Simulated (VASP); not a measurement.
CdS

```
Cd S
1.0
     4.26117    0.00000    0.00000
    -2.13058    3.69028    0.00000
     0.00000    0.00000    5.80417
Cd S
1 1
Direct
  0.00000 0.00000 0.44269
  0.66667 0.33333 0.43431
```

Space group P3m1; a structure from a database of computed crystals, not necessarily the ambient phase.

Computed with VASP Kohn-Sham DFT of a periodic cell, PBE, VASP PAW PBE potentials, gw, light (VASP).

In a PAW calculation such maps are meaningful between the atoms, not at the nuclei.

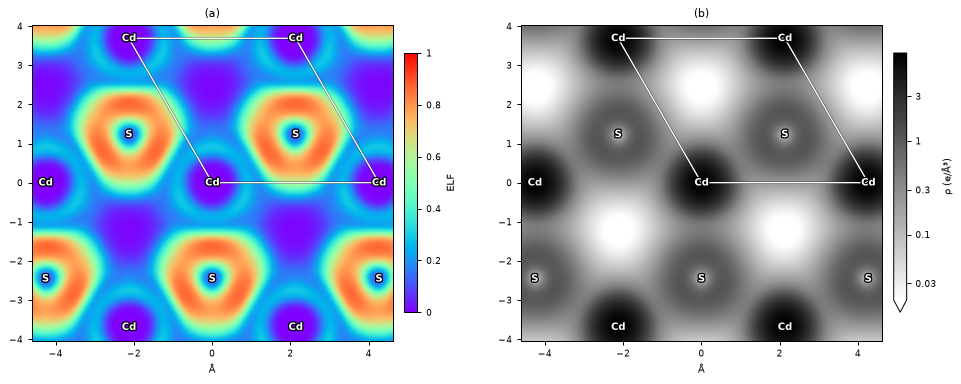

Figure 1. (a) electron localisation function; (b) valence pseudo-density on the (001) plane of the conventional cell.

### Describe what can be read from this map.

Atoms in the plane: Cd and S.
Cd–S (2.46 Å): ρ is about 0.47 e/Å³ halfway; the ELF peaks at about 0.85 in the valence shell of S, 0.8 Å from its nucleus, and is about 0.35 at the midpoint.
Between the atoms the lowest density in this plane is 0.01 e/Å³.

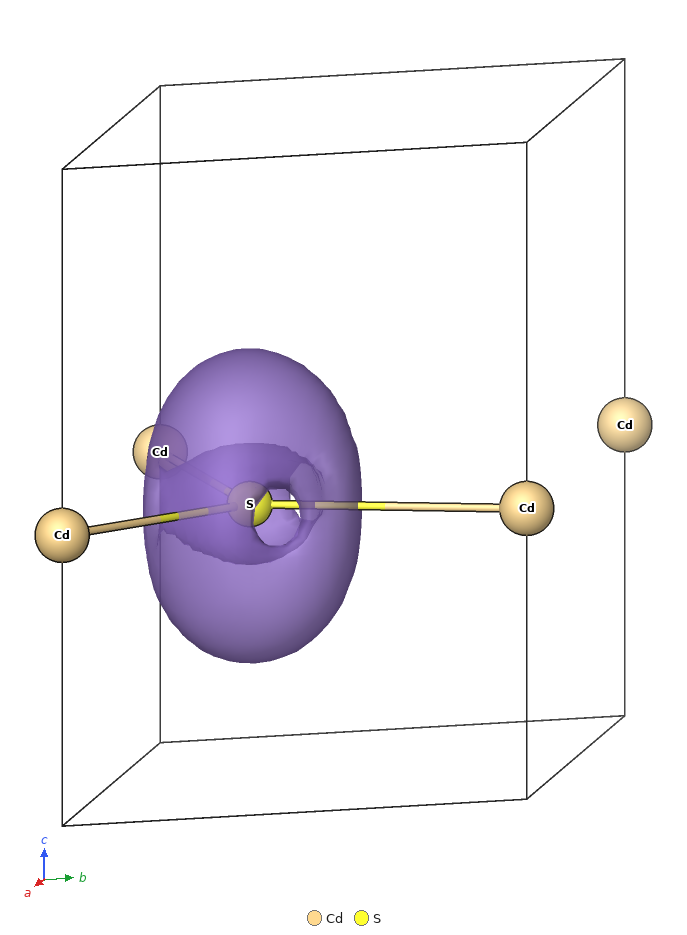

Figure 2. Isosurface of the electron localisation function at 0.8 (purple), seen slightly off an axis. Only the valence region is drawn (cores and ρ < 0.01 e/Å³ removed). Sticks mark near contacts.

### What do the ELF domains correspond to?

The surface consists of one region wrapped around S (its valence shell), counted in one cell of 2 atoms. Any copies at cell faces, edges or corners count once.

### Does the calculation make it a metal, or give it a gap?

It is gapped, with a Kohn–Sham gap of 1.5 eV on the k-point mesh (the band edges may lie off the mesh, which would make the gap smaller).

Cost: the PBE single point behind this (2 atoms in its input) took 13 s of wall time on one MPI rank of Intel Xeon Platinum 8488C (Sapphire Rapids). Command: `mpirun -np 1 vasp_std > vasp.out`. The host was shared with other jobs.
